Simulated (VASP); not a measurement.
# Electron bands of WC, by element

Qusongite (WC), hexagonal, space group P6̄m2 (No. 187); a = 2.907 Å and c = 2.837 Å. Computed with r²SCAN in VASP (13 × 13 × 12 k-points). The size of the dots shows how much of each state lies on each element, as shares of the weight projected on atoms.

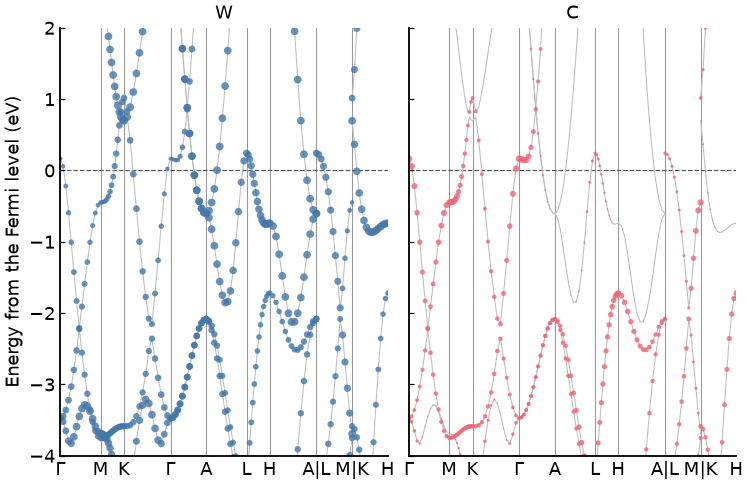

Within 0.3 eV of the Fermi level the states on these lines have 73 % of their weight on W and 27 % on C. The run leaves out spin–orbit coupling, which for W splits and shifts bands noticeably.

Run time: 58 s on 2 MPI ranks of Intel Xeon Platinum 8488C (Sapphire Rapids), shared host (VASP, SCF and bands, r2SCAN, WC, 2 atoms, k-mesh 13×13×12, cutoff 520 eV).
